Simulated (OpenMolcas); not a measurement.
## Multiconfigurational calculation for Tm³⁺

- system: Tm³⁺, among 8 point charges of −1 e at 2.32 Å, hexagonal bipyramid (D6h), axial distortion 1.08, whose field is part of the energies.
- method: state-averaged SS-CASPT2, IPEA shift 0.25, imaginary shift 0.1 hartree, closed shells 5s 5p correlated, active space 12 electrons in the shell 4f, basis ANO-RCC-VTZP, DKH2 scalar Hamiltonian, spin-orbit coupling by RASSI with atomic mean-field integrals (OpenMolcas)

**Input**
```
&GATEWAY
Coord
1

Tm 0.0 0.0 0.0
Basis=ANO-RCC-VTZP
Group=XYZ
NoMove
AngMom=0.0 0.0 0.0
AMFI
XField
4 Angstrom 0
2.320000 0.000000 0.000000 -1.000000
1.160000 2.009179 0.000000 -1.000000
1.160000 -2.009179 0.000000 -1.000000
0.000000 0.000000 2.505600 -1.000000
&SEWARD
&RASSCF
FileOrb=start.orb
Symmetry=1
Spin=3
nActEl=12 0 0
Inactive=15 12
Ras2=0 7
CIRoot=21 21 1
SDav=21
CIMx=300
Iter=120 100
PrWF=0.3
OrbListing=Nothing
MaxOrb=0
>>> COPY $Project.JobIph JOB001
&RASSCF
FileOrb=start.orb
Symmetry=1
Spin=1
nActEl=12 0 0
Inactive=15 12
Ras2=0 7
CIRoot=28 28 1
SDav=28
CIMx=300
Iter=120 100
PrWF=0.3
OrbListing=Nothing
MaxOrb=0
CIOnly
>>> COPY $Project.JobIph JOB002
&RASSI
NrOfJobIphs=2 21 27
1 2 3 4 5 6 7 8 9 10 11 12 13 14 15 16 17 18 19 20 21
1 2 3 4 5 6 7 8 9 10 11 12 13 14 15 16 17 18 19 20 21 22 23 24 25 26 27
IphNames
JOB001
JOB002
EJob
SpinOrbit
DIPRint=1.0
SOCoupling=1000.0
Subsets=2
Property=9
'ANGMOM' 1 'ANGMOM' 2 'ANGMOM' 3 'MLTPL  1' 1 'MLTPL  1' 2 'MLTPL  1' 3
'AMFI' 1 'AMFI' 2 'AMFI' 3
SOProperty=3
'ANGMOM' 1 'ANGMOM' 2 'ANGMOM' 3
>>> COPY JOB001 $Project.JobIph
&CASPT2
Multistate=21 1 2 3 4 5 6 7 8 9 10 11 12 13 14 15 16 17 18 19 20 21
NoMult
Frozen=14 9
IPEA=0.25
Imaginary=0.1
MaxIter=60
WThr=0.0 0.3 0.05
PrWF=0.5
NoMix
>>> COPY JOB002 $Project.JobIph
&CASPT2
Multistate=27 1 2 3 4 5 6 7 8 9 10 11 12 13 14 15 16 17 18 19 20 21 22
23 24 25 26 27
NoMult
Frozen=14 9
IPEA=0.25
Imaginary=0.1
MaxIter=60
WThr=0.0 0.3 0.05
PrWF=0.5
NoMix
```

The file start.orb holds starting orbitals from an earlier step. A driver script formed the levels outside the program, from RASSI's spin-orbit matrix and the CASPT2 energies (for multi-state variants, the effective Hamiltonian), averaged over the components of each term or state. The log and the time are those of the CASPT2 step.

Command:
```bash
OMP_NUM_THREADS=1 MOLCAS_MEM=2252 MOLCAS_PROJECT=a pymolcas a.inp > a.log  # once for each step of the input, in one work folder
```

**Log (extracts)**
```
--- CASPT2 ---
Orbital specifications:
      -----------------------

      Symmetry species                           1   2
                                                ag  au
      Frozen orbitals                           14   9
      Inactive orbitals                          1   3
      Active orbitals                            0   7
      Secondary orbitals                        36  34
      Deleted orbitals                           0   0
      Number of basis functions                 51  53
Type of calculation                        SS-CASPT2
      Fock operator                              state-specific
      IPEA shift                                 0.25
      Real shift                                 0.00
      Imaginary shift                            0.10
      The input orbitals will be transformed to quasi-canonical
Reference energy:      -13558.7665911994
      E2 (Non-variational):      -1.0421803795
      Shift correction:          -0.0002468700
      E2 (Variational):          -1.0424272496
      Total energy:          -13559.8090184490
      Residual norm:              0.0000000838
      Reference weight:           0.88472
      Contributions to the CASPT2 correlation energy
      Active & Virtual Only:         -0.5288092361
      One Inactive Excited:          -0.3432546578
      Two Inactive Excited:          -0.1701164856
Reference energy:      -13558.7665911994
      E2 (Non-variational):      -1.0421796743
      Shift correction:          -0.0002468628
      E2 (Variational):          -1.0424265371
      Total energy:          -13559.8090177365
      Residual norm:              0.0000000838
      Reference weight:           0.88472
      Contributions to the CASPT2 correlation energy
      Active & Virtual Only:         -0.5288089274
      One Inactive Excited:          -0.3432544299
      Two Inactive Excited:          -0.1701163170
::    CASPT2 Root  1     Total energy: -13559.80901845
::    CASPT2 Root  2     Total energy: -13559.80901774
::    CASPT2 Root  3     Total energy: -13559.80745638
::    CASPT2 Root  4     Total energy: -13559.80745331
::    CASPT2 Root  5     Total energy: -13559.80509962
::    CASPT2 Root  6     Total energy: -13559.80479802
::    CASPT2 Root  7     Total energy: -13559.80474037
::    CASPT2 Root  8     Total energy: -13559.80490349
::    CASPT2 Root  9     Total energy: -13559.80331006
::    CASPT2 Root 10     Total energy: -13559.80332939
::    CASPT2 Root 11     Total energy: -13559.80257866
::    CASPT2 Root 12     Total energy: -13559.77713340
::    CASPT2 Root 13     Total energy: -13559.77803964
::    CASPT2 Root 14     Total energy: -13559.77806800
::    CASPT2 Root 15     Total energy: -13559.77728503
::    CASPT2 Root 16     Total energy: -13559.77735150
::    CASPT2 Root 17     Total energy: -13559.77559501
::    CASPT2 Root 18     Total energy: -13559.77547792
::    CASPT2 Root 19     Total energy: -13559.66648183
::    CASPT2 Root 20     Total energy: -13559.66049318
::    CASPT2 Root 21     Total energy: -13559.66049419
--- CASPT2 ---
Orbital specifications:
      -----------------------

      Symmetry species                           1   2
                                                ag  au
      Frozen orbitals                           14   9
      Inactive orbitals                          1   3
      Active orbitals                            0   7
      Secondary orbitals                        36  34
      Deleted orbitals                           0   0
      Number of basis functions                 51  53
Type of calculation                        SS-CASPT2
      Fock operator                              state-specific
      IPEA shift                                 0.25
      Real shift                                 0.00
      Imaginary shift                            0.10
      The input orbitals will be transformed to quasi-canonical
Reference energy:      -13558.7229968371
      E2 (Non-variational):      -1.0396872155
      Shift correction:          -0.0002424056
      E2 (Variational):          -1.0399296211
      Total energy:          -13559.7629264582
      Residual norm:              0.0000002933
      Reference weight:           0.88581
      Contributions to the CASPT2 correlation energy
      Active & Virtual Only:         -0.5277638477
      One Inactive Excited:          -0.3418033275
      Two Inactive Excited:          -0.1701200403
Reference energy:      -13558.7227504295
      E2 (Non-variational):      -1.0395732338
      Shift correction:          -0.0002423932
      E2 (Variational):          -1.0398156270
      Total energy:          -13559.7625660564
      Residual norm:              0.0000002999
      Reference weight:           0.88583
      Contributions to the CASPT2 correlation energy
      Active & Virtual Only:         -0.5276865054
      One Inactive Excited:          -0.3417637757
      Two Inactive Excited:          -0.1701229527
::    CASPT2 Root  1     Total energy: -13559.76292646
::    CASPT2 Root  2     Total energy: -13559.76256606
::    CASPT2 Root  3     Total energy: -13559.76239129
::    CASPT2 Root  4     Total energy: -13559.76237094
::    CASPT2 Root  5     Total energy: -13559.76486306
::    CASPT2 Root  6     Total energy: -13559.76476748
::    CASPT2 Root  7     Total energy: -13559.76464521
::    CASPT2 Root  8     Total energy: -13559.76464533
::    CASPT2 Root  9     Total energy: -13559.76291846
::    CASPT2 Root 10     Total energy: -13559.69687226
::    CASPT2 Root 11     Total energy: -13559.69493162
::    CASPT2 Root 12     Total energy: -13559.69492928
::    CASPT2 Root 13     Total energy: -13559.69190379
::    CASPT2 Root 14     Total energy: -13559.69188487
::    CASPT2 Root 15     Total energy: -13559.66563311
::    CASPT2 Root 16     Total energy: -13559.66565245
::    CASPT2 Root 17     Total energy: -13559.66688242
::    CASPT2 Root 18     Total energy: -13559.66688248
::    CASPT2 Root 19     Total energy: -13559.66471248
::    CASPT2 Root 20     Total energy: -13559.66469517
::    CASPT2 Root 21     Total energy: -13559.66330570
::    CASPT2 Root 22     Total energy: -13559.66325144
::    CASPT2 Root 23     Total energy: -13559.66076264
::    CASPT2 Root 24     Total energy: -13559.66083392
::    CASPT2 Root 25     Total energy: -13559.65687783
::    CASPT2 Root 26     Total energy: -13559.65687283
::    CASPT2 Root 27     Total energy: -13559.65841105
```

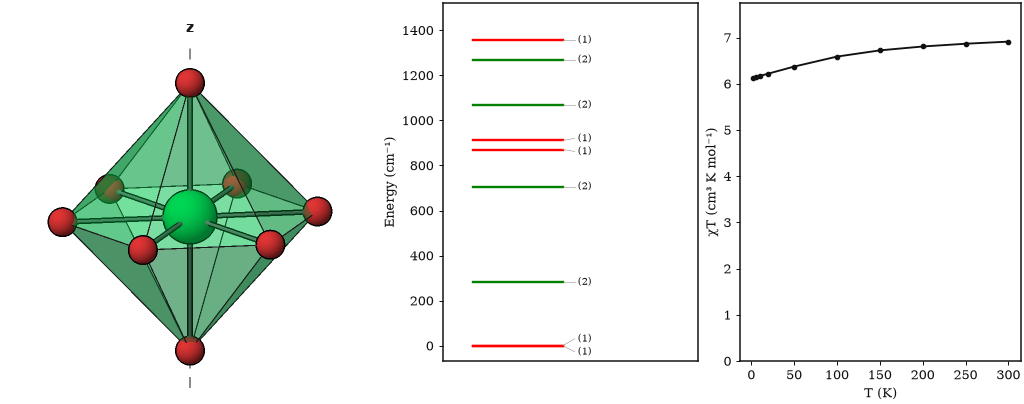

*Tm³⁺ (4f¹²) among 8 point charges of −1 e at 2.32 Å, arranged as: hexagonal bipyramid (D6h), axial distortion 1.08, with its levels and susceptibility. Labels give the representation in O, Td, D4 or D3 as the site allows (double group for half-integer spin) where it could be assigned and, in brackets, the degeneracy; spin-free states, where drawn, share the zero of the spin-orbit levels. Powder susceptibility by Van Vleck's formula.*

The ground level is non-degenerate, 99 % from states of spin multiplicity 3 (of the 28 states of multiplicity 1, 27 enter the spin-orbit step), effective J = 6.00, with |mJ| = 6 the largest share (100 %). The next level lies only 0.076 cm⁻¹ higher, so the two form a quasi-doublet; the first real gap is 282 cm⁻¹. The lowest J multiplet spreads over 1,360 cm⁻¹. χT is 6.13 cm³ K mol⁻¹ at 2 K and 6.91 at 300 K, an effective moment of 7.44 μB.

**Results in brief**

- outcome: converged
- energy of the lowest spin-free term: −13559.80902 hartree
- energy of the lowest spin-orbit level: −13559.84087 hartree
- CASPT2 correlation energy: −1.0424 hartree
- largest spread among components of a term: 35.8 cm⁻¹
- lowest reference weight: 0.881
- hardware: 1 thread of Intel Xeon (Sapphire Rapids), 16 GiB of memory available, shared host
- wall time: 27 s

**Notes**

To bear in mind: point charges have no covalency.
